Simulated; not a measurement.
# Te_O in ZrO₂: formation energy and charge states

Te on an O site (Te_O) in ZrO₂ (Pca2₁), in a supercell of 96 atoms. The energies are PBEsol results of an electronic-structure code. Formation energies are given with chemical potentials of the pure elements. For O that is the O-rich limit. Other conditions shift all charge states alike, by an amount that depends on the compounds of Te too. The solid line is the lowest formation energy, dotted lines continue each charge state, and the slope is the charge.

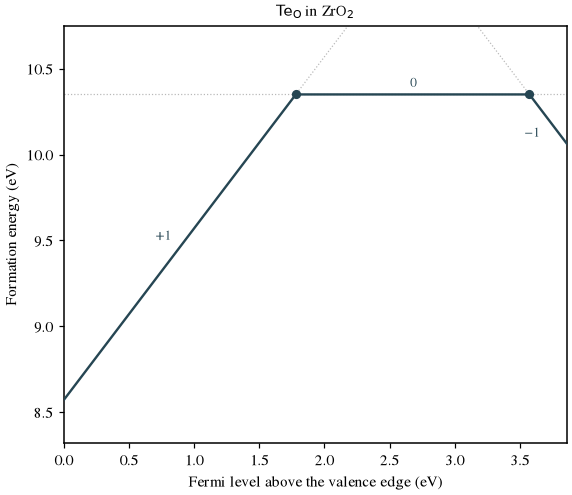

From the valence edge to the conduction edge the lowest charge state goes +1 → 0 → −1. The transition levels are ε(+1/0) = 1.78 eV and ε(0/−1) = 3.57 eV, counted from the valence edge.

| charge state | formation energy at the valence edge (eV) | at the conduction edge (eV) |
| --- | --- | --- |
| +1 | 8.57 | 12.43 |
| 0 | 10.35 | 10.35 |
| −1 | 13.92 | 10.06 |

Charge states from +1 to −1 were run. The corrections for finite cell size reach 0.33 eV. PBEsol gives a gap of 3.86 eV, probably less than the measured one, and it can misplace deep levels by an eV or more. The chemical potential of Te is that of the pure element; where a compound with the host's elements holds it more firmly, the true limit is lower, which raises all these energies alike and leaves the levels alone. Whether ZrO₂ takes this structure at room conditions isn't tested here.

Values given without a source come from calculations.

Measured cost of this study's runs, whether or not they are used above, all on 8 threads of Arm Neoverse V2, shared host:

| run | level | formula | atoms | charge | k-mesh | cutoff | runs | wall time |
| --- | --- | --- | --- | --- | --- | --- | --- | --- |
| relaxation of atoms | PBEsol, spin-polarised | Zr32TeO63 | 96 | -1 | 1×1×1 | 420 eV | 1 | 7.3 min |
| relaxation of atoms | PBEsol | Zr32TeO63 | 96 | 0 | 1×1×1 | 420 eV | 1 | 3.8 min |
| relaxation of atoms | PBEsol, spin-polarised | Zr32TeO63 | 96 | +1 | 1×1×1 | 420 eV | 1 | 7.1 min |
| relaxation of atoms | PBEsol | ZrO2 | 24 | 0 | 2×1×2 | 420 eV | 1 | 6 s |
| SCF and bands | PBEsol | ZrO2 | 12 | 0 | 5×6×6 | 420 eV | 2 | 39 s each |
| SCF and fields at the nuclei, from a saved state | PBEsol, spin-polarised | Zr32TeO63 | 96 | -1 | 2×2×2 | 420 eV | 1 | 5 min |
| SCF, from a saved state | PBEsol | Zr32TeO63 | 96 | 0 | 2×2×2 | 420 eV | 3 | 1.9 to 2.1 min each |
| SCF and fields at the nuclei, from a saved state | PBEsol, spin-polarised | Zr32TeO63 | 96 | +1 | 2×2×2 | 420 eV | 1 | 5.8 min |
| SCF | PBEsol | ZrO2 | 24 | 0 | 4×2×4 | 420 eV | 1 | 8.2 s |
| place-levels (post-processing) | PBEsol | Zr32TeO63 | 96 | 0 | – | – | 1 | 0.39 s |

Each time is that of one step. Some steps read the files of earlier runs, which need not all be listed here.
